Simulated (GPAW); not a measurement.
# ZnBr₂: electron bands

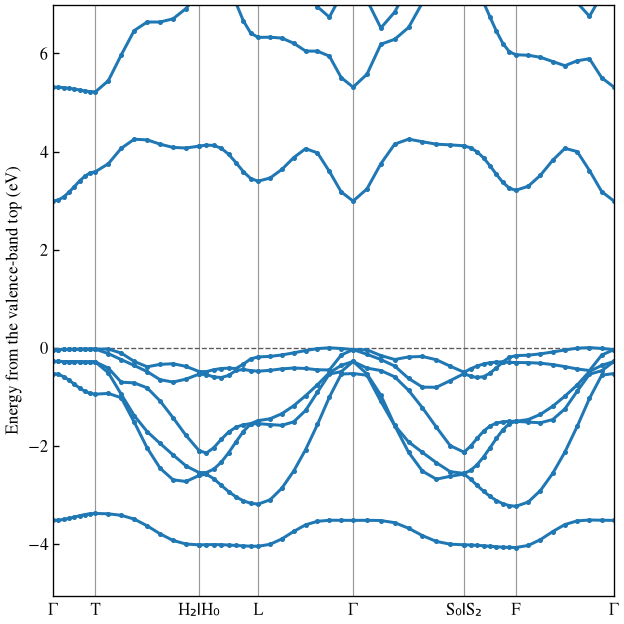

ZnBr₂, trigonal, space group R3̄m (No. 166), a = 3.809 Å and c = 22.056 Å. These bands were calculated in GPAW with the LDA functional (a plane-wave cutoff of 600 eV). Dots are the computed points. Zero is the top of the valence band.

Along this path the valence-band top lies between Γ and F (about 25 % of the way from Γ) and the conduction-band bottom at Γ. The gap between them is 2.99 eV and indirect; the smallest vertical gap is 3.03 eV, at Γ. Another maximum, between Γ and L (about 25 % of the way from Γ), lies only 4 meV lower. The top valence bands (6 of them) reach down to −4.1 eV. Gaps from LDA tend to fall short of measured ones, often by a third or more. The run leaves out spin–orbit coupling, which splits some of these bands by up to a few tenths of an eV. The run says nothing on whether this crystal structure is the stable one.

| point | highest filled (eV) | lowest empty (eV) | difference (eV) |
| --- | --- | --- | --- |
| Γ | −0.04 | 2.99 | 3.03 |
| T | −0.03 | 3.59 | 3.62 |
| H₂ | −0.49 | 4.11 | 4.60 |
| H₀ | −0.49 | 4.11 | 4.60 |
| L | −0.19 | 3.40 | 3.59 |
| S₀ | −0.50 | 4.12 | 4.62 |
| S₂ | −0.50 | 4.12 | 4.62 |
| F | −0.16 | 3.21 | 3.37 |

Measured cost of this study's runs, whether or not they are used above (GPAW, LDA, ZnBr2, 3 atoms, cutoff 600 eV), all on 4 MPI ranks of Arm Neoverse V2, shared host:

| run | k-mesh | wall time |
| --- | --- | --- |
| SCF | 8×8×8 | 52 s |
| bands | – | 52 s |

Each time is that of one step. Some steps read the files of earlier runs, which need not all be listed here.
